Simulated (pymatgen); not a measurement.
# LiAu seen with X-rays and with neutrons

LiAu (space group R3̄m, No. 166), a = 2.956 Å and c = 12.794 Å (computed by DFT). The two patterns below are simulations from the same structure, for Cu Kα₁ radiation (1.5406 Å) and neutrons of 1.225 Å (without magnetic scattering). The axis d doesn’t depend on the wavelength, so lines of the same planes stand at the same place.

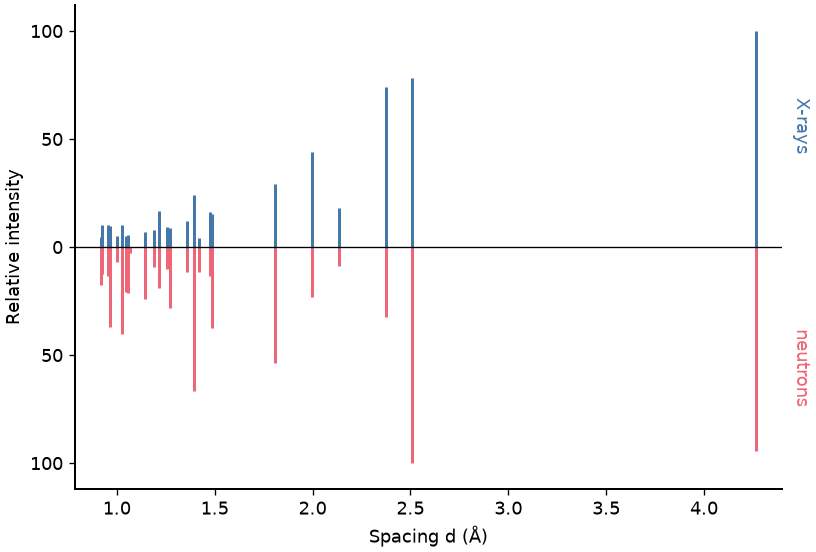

In the range that both cover, (003) (d = 4.265 Å) is the strongest line with X-rays and (101) (d = 2.510 Å) with neutrons. (113) goes from 24 % with X-rays to 67 % with neutrons. (012) goes from 74 % with X-rays to 33 % with neutrons. X-rays scatter from electrons, so Au with 79 of them outweighs Li with 3, and the atoms' scattering falls off towards small d. Neutrons scatter from nuclei, without such a fall-off, and with scattering lengths that have nothing to do with the number of electrons: 7.6 fm for Au and −1.9 fm for Li. The negative sign of Li means a phase opposite to that of the other nuclei. The X-ray pattern was computed with B factors of 0.4 to 0.7 Å², the neutron pattern with the atoms at rest. Both patterns are scaled to their strongest line in the range shown; lines under about 2 % are missing. The structure is taken as given: this run doesn't tell whether it is the form that the compound takes at room conditions.

Wall times of the underlying runs (pymatgen, LiAu), all on 1 thread of Arm Neoverse N1, shared host:

| run | wall time |
| --- | --- |
| X-ray powder pattern | 2.2 s |
| neutron powder pattern | 2.3 s |
